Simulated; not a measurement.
# V_F (0) in a 64-atom cell of LiNbF6 (R-3), part 2 of 2

Aim: the structure, spin and electronic states of V_F in LiNbF6 (R-3) with charge 0. The model is a cell of 64 host atoms with 1 F taken out.

Plane-wave PAW DFT, PBEsol; relaxation and single points of a defect supercell.

So far: Starting point; Geometry, PBEsol.

### 2. Geometry, PBEsol (continued)

Level of this step: plane-wave PAW DFT, PBEsol; relaxation of all atoms of a defect supercell.

Step by step:

```csv
step,energy less that of the first step (eV),largest force component (eV/Å)
1,0.0000,3.3783
2,-1.3152,1.2070
3,-1.5988,0.3816
4,-1.6924,0.3750
5,-1.7295,0.2032
6,-1.7686,0.1987
7,-1.7866,0.1091
8,-1.7896,0.0373
9,-1.7904,0.0231
10,-1.7906,0.0229
11,-1.7910,0.0100
```

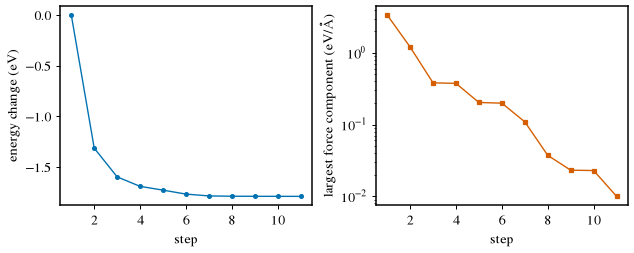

Energy and largest force along the relaxation.

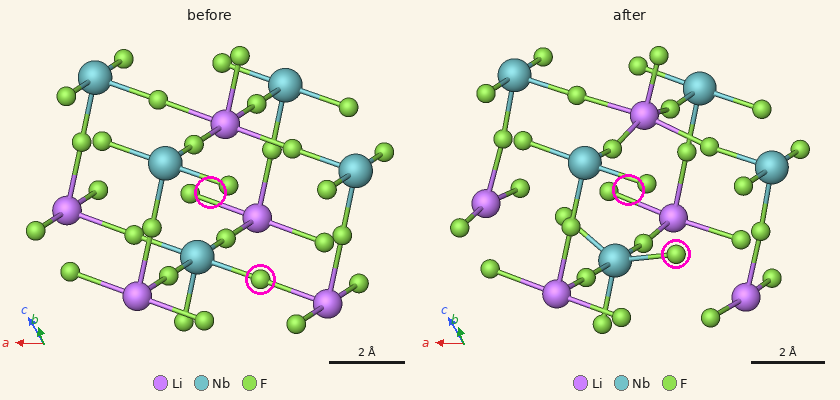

Before and after: the atoms that start within 5 Å of the centre. F21, which moves most, is ringed if it is among them. A ring with no atom in it marks the empty centre.

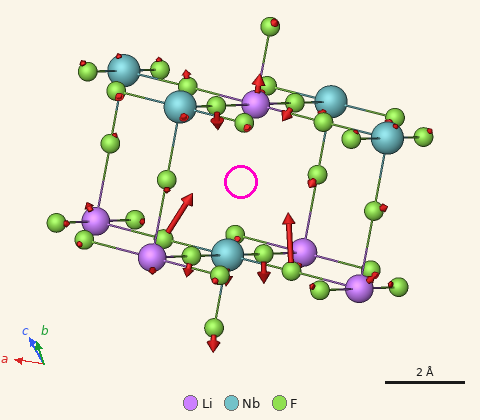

Displacements in the relaxation from the typed sites near the centre, exaggerated, the mean shift taken out; the longest in the cell stands for 0.59 Å. A ring marks the centre wherever it is empty.

The atoms that moved most (Å, from the sites as typed, ahead of the random displacement, the mean shift of all atoms taken out):

```csv
atom,dx,dy,dz,length
F21,-0.275,-0.315,0.409,0.585
F47,-0.511,-0.153,0.155,0.555
F12,0.160,0.080,-0.194,0.264
Li25,-0.161,-0.088,0.144,0.233
F28,0.146,0.001,-0.181,0.233
F14,0.062,-0.148,-0.162,0.227
F34,0.081,0.169,-0.109,0.217
Nb57,0.125,0.096,-0.140,0.211
```

The largest force component ends at 0.0100 eV/Å, within the tolerance of 0.02 eV/Å. The energy fell by 1.79 eV, counted from the randomly displaced start.

The atoms nearest to the centre after the run:

```csv
atom,distance (Å)
Nb57,2.116
F47,2.193
F21,2.194
Li25,2.257
F28,2.647
F30,2.678
F54,2.837
F31,2.885
F12,2.914
```

### 3. Single point

The relaxed structure is kept and the sampling changed to a 2×2×2 shifted mesh. This run also reports how far each state near the gap is spread, and the spin density at the nuclei.

The sampling is now a 2×2×2 shifted mesh.

q0_M1.point/input.yaml

```yaml
crystal:
  checkpoint: "../q0_M1.relax.run"
  host: checkpoint
basis:
  ecutwfc: 420
  xc_grid: 2
hamiltonian:
  xc: pbesol
kpoints:
  mp_grid: { grid: [2, 2, 2], shift: [0.5, 0.5, 0.5] }
magnetization:
  spin_polarized: true
  initial_magnetization: 1
  spin_locking: { lock_magnetization: hard }
scf:
  occupations: { method: fermi_dirac, width: 0.01 }
  max_iter: 80
output:
  forces: true
  eigenvalues: true
  charged_corrections:
    epsilon: 2.11
    static_epsilon: 6.37
    defect_position: [0.37903, 0.619844, 0.622029]
  eigenstates: { localisation: true }
  populations: true
  efg: {}
  band_densities: [{ bands: [v1, v1] }, { bands: [c1, c1] }]
  write_density: true
  write_potential: true
  volumetric_format: npy
  elf: true
checkpoint:
  read: "../q0_M1.relax.run"
  write: "../q0_M1.point.run"
  compress: false
  write_wavefunctions: false
  write_every: 100000
```

On the command line:

```console
$ dft run input.yaml --threads 4 --pin off --max-ram 7536MiB --backend cpu --events-out ev --progress --plain --runs-dir out
```

Numbers of over 12 decimals in the logs are rounded to 6 here.

Output:

```text
[...]
crystal.checkpoint: the structure is that of <dir>, a `relax` run, at its step 11: its result, under pbesol at a charge of 0 e; 63 atoms read, 0 with a starting moment; crystal.structure_sha256 for this input is
Nb: output.efg is read without spin–orbit coupling, which moves field gradients at and beside such atoms by some per cent and up to a factor of two; PAW files take it under magnetization.noncollinear and magnetization.spin_orbit
[...]
Crystal: 63 atoms, lattice volume = 972.017 Å³
Basis set: ecut = 420 eV, 18907 PW (Γ), exchange–correlation on 150×150×150 points (8 copies of the dense FFT grid, shifted against one another)
Bands: 292, of which v1, the nominal top of the filled ones, is band 229 counted from 1 (228 counted from 0)
Symmetry: 1 space group operations
[...]
k-points: 4 of 8 (time reversal used)
[...]
Stability of the state it starts from, as read at its close in the collinear treatment: not read negative (Ritz values of 1 − χ₀K, real part plus size of imaginary part, from 0.87 to 0.93, by its mixing steps under no symmetry); [...]
Starting moments: Σ|m| = 1 μB on 63 of 63 sites; this step starts from the density that it was given
[...]
iter 1 solved again at ethr=5.08e-5 eV; its pass at ethr=3.10e-3 eV (dr2=2.32e-1 eV) is discarded
[...]
SCF iter  17: F=-75273.460123 eV  HF=-75273.460123 eV  |F-HF|=3.91e-9  |Δ(HF+E_count)|=   3.49e-9  Δρ=3.91e-7 (↑3.91e-7 ↓1.65e-7)  dr2=5.45e-9  dr2_m=2.57e-10  M=1.000 μB ∫|m|=1.070 μB  ethr=2.19e-11  ⟨swp⟩=5.0  Hψ=10911  notcnv=0
SCF 1 converged in 17 iterations: F = -75273.460123 eV  dr2 = 5.45e-9
[...]
SCF converged after 17 iterations
[...]
Magnetization: 1.0000 μB (229.0000 up, 228.0000 down)
Absolute magnetization: 1.0736 μB (∫|ρ↑−ρ↓|, with the PAW one-centre terms)
[...]
Per-site moments (μB) at R_I (Å): [(-4.604338077412016e-6, 0.835941), (0.039285, 0.782265), (0.000309182, 0.784618), [... 60 left out ...]
Free energy (F): -75273.460123 eV
[...]
Internal energy: -75273.450224 eV  (E = F + TS)
E sigma→0 (E₀):  -75273.455174 eV
Entropy (-TS):   -0.009899 eV (-0.157 meV/atom)
Fermi energy:    4.343864 (↑ 4.343993, ↓ 1.650609) eV
[...]
--- Forces (eV/Å), atoms counted from 1 ---
  atom   1  Li     0.00281135    -0.00255616    -0.00128163
  atom   2  Nb    -0.00257206     0.00215139    -0.00137550
  [... 9 atoms left out ...]
  atom  12  F      0.01043241     0.00239102    -0.01303697
  [... 8 atoms left out ...]
  atom  21  F     -0.00097542     0.00244321    -0.00383050
  [... 3 atoms left out ...]
  atom  25  Li    -0.00519532    -0.00045251     0.00445084
  [... 2 atoms left out ...]
  atom  28  F     -0.00177716     0.00881866     0.00853538
  atom  29  F     -0.01672766    -0.00160371    -0.00893294
  atom  30  F      0.00225740    -0.02012659    -0.01658573
  atom  31  F      0.01482942    -0.00329045     0.00823682
  [... 15 atoms left out ...]
  atom  47  F     -0.00128519     0.00420671    -0.00083808
  [... 6 atoms left out ...]
  atom  54  F     -0.00060112    -0.00145745    -0.00343460
  [... 2 atoms left out ...]
  atom  57  Nb     0.00085948     0.00832318     0.02534856
  [... 6 atoms left out ...]
  max |Σ_I F_I| component: 5.98e-6 eV/Å
--- PAW observables at the nuclei: V_zz in 10²¹ V/m², potentials from the cell's mean, atoms counted from 1 ---
  [... 22 lines on atoms farther from the defect left out ...]
  atom  12  F  V_zz =    +5.462872   η = 0.5956   by run symmetry: allowed
            electrostatic potential = -733.152609 V   contact ρ = 3109.653322 e/Å³   contact ρ_s (e/Å³): all electrons -0.000631, valence +0.054716
  [... 16 lines on atoms farther from the defect left out ...]
  atom  21  F  V_zz =    +5.978164   η = 0.5308   by run symmetry: allowed
[...]
atom  25  Li V_zz =    +0.075385   η = 0.8132   by run symmetry: allowed
[...]
atom  28  F  V_zz =    +5.210282   η = 0.0122   by run symmetry: allowed
[...]
atom  29  F  V_zz =    +4.651393   η = 0.1458   by run symmetry: allowed
[...]
atom  30  F  V_zz =    +5.265144   η = 0.0180   by run symmetry: allowed
[...]
atom  31  F  V_zz =    +4.596293   η = 0.1485   by run symmetry: allowed
[...]
atom  47  F  V_zz =    +5.940371   η = 0.5265   by run symmetry: allowed
[...]
atom  54  F  V_zz =    +5.556381   η = 0.6413   by run symmetry: allowed
[...]
atom  57  Nb V_zz =   -15.919239   η = 0.0765   by run symmetry: allowed
[...]
--- Band table (eV; the first three rows and the last of 8) ---
[...]
[... further k-points left out ...]
--- Löwdin populations: 63 sites ---
  site symbol       q [e]    m [muB]
     0     Li      2.2415     0.0000
     1     Nb     11.0783     0.0670
  [... 9 atoms left out ...]
    11      F      7.4706     0.0320
  [... 8 atoms left out ...]
    20      F      7.3739    -0.0036
  [... 3 atoms left out ...]
    24     Li      2.2207     0.0000
  [... 2 atoms left out ...]
    27      F      7.4426     0.0014
    28      F      7.4191     0.0013
    29      F      7.4443     0.0018
    30      F      7.4156     0.0008
  [... 15 atoms left out ...]
    46      F      7.3702    -0.0050
  [... 6 atoms left out ...]
    53      F      7.4712     0.0318
  [... 2 atoms left out ...]
    56     Nb     11.1793     0.5836
  [... 6 atoms left out ...]
  spilling = 0.004404 (of n_electrons = 457.000000)
--- Band densities, each state counted as filled ---
  window                                       electrons  max residual (eV)  cut levels
  bands: [v1, v1]                    1.000000 + 1.000000             7.8e-6           0
  bands: [c1, c1]                    1.000000 + 1.000000             7.5e-6           0
```

It took 4.5 min on 4 threads of Arm Neoverse V1, shared host; peak memory 5.3 GiB.

Under PBEsol at a 2×2×2 shifted mesh the largest force component on this structure is 0.03 eV/Å.

States next to the filling edge at the first k-point, on the run's own zero (eigenstates.tsv). The participation number counts the atoms that a state is spread over, of 63; bands count from 0.

```csv
spin,band,energy (eV),occupation,participation,largest share on,share
down,222,-1.230,1.00,19.0,F39,0.10
down,223,-1.134,1.00,18.4,F23,0.06
down,224,-1.126,1.00,29.7,F54,0.05
down,225,-1.122,1.00,31.7,F54,0.07
down,226,-1.101,1.00,15.8,F54,0.13
down,227,-1.098,1.00,21.2,F11,0.07
down,228,4.395,0.00,9.1,Nb10,0.17
down,229,4.411,0.00,9.8,Nb10,0.19
down,230,4.431,0.00,13.1,Nb2,0.16
down,231,4.438,0.00,9.3,Nb26,0.26
down,232,4.444,0.00,12.8,Nb26,0.15
up,223,-1.145,1.00,16.8,F11,0.08
up,224,-1.135,1.00,20.1,F23,0.06
up,225,-1.128,1.00,24.2,F54,0.09
up,226,-1.123,1.00,23.9,F30,0.06
up,227,-1.099,1.00,16.5,F53,0.07
up,228,4.325,0.87,2.9,Nb57,0.57
up,229,4.353,0.28,5.7,Nb2,0.36
up,230,4.370,0.07,9.5,Nb10,0.18
up,231,4.387,0.01,9.8,Nb10,0.18
up,232,4.404,0.00,9.8,Nb10,0.24
up,233,4.416,0.00,11.7,Nb2,0.19
```

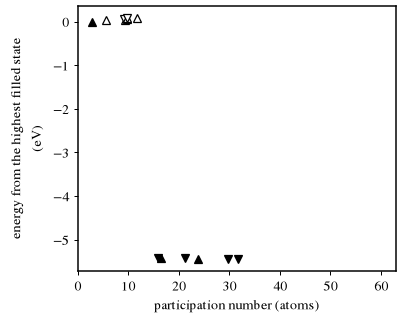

States next to the filling edge at the first k-point: energy against spread. Filled marks are occupied, open marks empty; triangles up and down are the spins.

Valence electrons by atom (Löwdin), nearest atoms first, with the excess over far atoms of the same element, which can also hold differences between inequivalent host sites (the log counts sites from 0):

```csv
atom,distance from the centre (Å),electrons,excess
Nb57,2.12,11.179,0.107
F47,2.19,7.370,-0.038
F21,2.19,7.374,-0.034
Li25,2.26,2.221,-0.021
F28,2.65,7.443,0.034
F30,2.68,7.444,0.036
F54,2.84,7.471,0.063
F31,2.88,7.416,0.007
```

The largest moments in the atoms' spheres: Nb57 0.30, Nb2 0.04, F12 0.03, F54 0.03, Nb49 0.02, F34 0.02 μB.

Isotropic hyperfine couplings from the contact spin densities (Fermi contact term with core polarisation, no dipolar part), the largest:

```csv
atom,isotope,distance from the centre (Å),contact spin density (e/Å³),A (MHz)
Nb57,93Nb,2.12,-1.52,-248.0
Nb2,93Nb,6.01,-0.204,-33.2
Nb49,93Nb,4.47,-0.127,-20.7
Nb18,93Nb,4.30,-0.107,-17.4
Nb10,93Nb,4.47,-0.0967,-15.7
Nb41,93Nb,4.32,-0.0843,-13.7
Nb26,93Nb,5.87,-0.0495,-8.0
Nb33,93Nb,5.87,-0.0416,-6.8
F34,19F,4.00,-0.00819,-5.1
F21,19F,2.19,-0.00632,-3.9
```

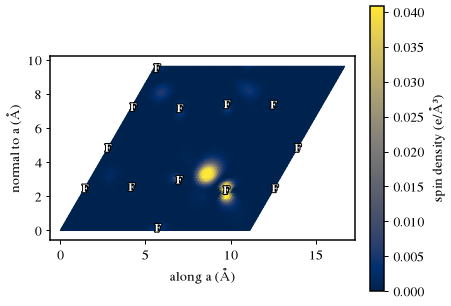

Spin density in the ac plane at fractional y = 0.620, through the centre, with atoms of F within 0.45 Å of it.

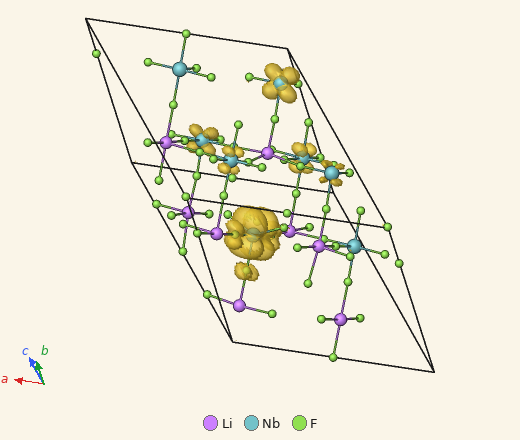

Surface of spin density = 0.011 e/Å³, which holds about 70 % of the integral of its size. Bonds to atoms that aren't drawn are left out.

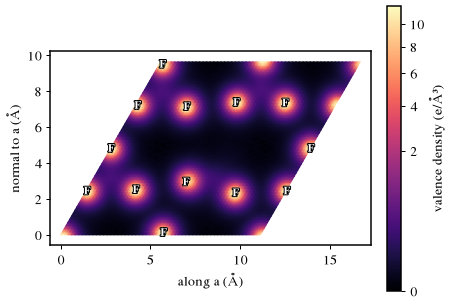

Valence density in the ac plane at fractional y = 0.620, through the centre, with atoms of F within 0.45 Å of it. It is the smooth field of the valence electrons, not physical close to the nuclei. The colour scale is stretched toward low values.

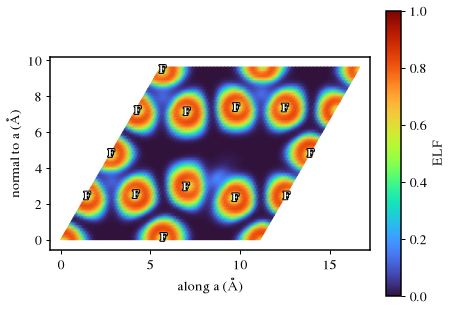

ELF in the ac plane at fractional y = 0.620, through the centre, with atoms of F within 0.45 Å of it. It is the smooth field of the valence electrons, not physical close to the nuclei.

### 4. Results

```yaml
charge: 0
total_moment: 1.00 μB, locked in the input
energy_gained_in_the_first_finished_relaxation_of_this_state_as_set_up: 1.79 eV, from the randomly displaced start
largest_displacement_from_the_ideal_sites: 0.59 Å
atoms_nearest_to_the_centre: Nb 2.12, F 2.19, F 2.19, Li 2.26, F 2.65, F 2.68 Å
states_at_the_filling_edge: filled in part
```

**Reading.** At charge 0 the cell relaxes by 1.79 eV from its start (a figure that depends in part on that start) in its first finished relaxation; after the last one (PBEsol) atoms stand up to 0.59 Å from the ideal sites. The energy fell by 1.791 eV from the randomly displaced start; against the sites as typed, F21 ends farthest off, by 0.59 Å, once the mean shift is taken out. Under PBEsol at a 2×2×2 shifted mesh, some levels at the filling edge are filled in part, under a smearing of 0.01 eV. What this leaves open: PBEsol makes the gap too small and tends to spread out bound carriers.

[Logs are printed without paths, hosts, clocks, repeated set-up lines and the standing remarks that a program may print on its own settings, such as how far it seeks lower states.]

[Hosts, paths, dates, database ids (printed as entryN), source tags and the programs' standing remarks are cut or masked in the printed files.]

[A defect's name tells the site on which it was built; relaxed atoms can leave that site.]

[For some hosts the program warned that the k-mesh of the response run may be too coarse for force constants and the static dielectric constant; such warnings are not shown here.]
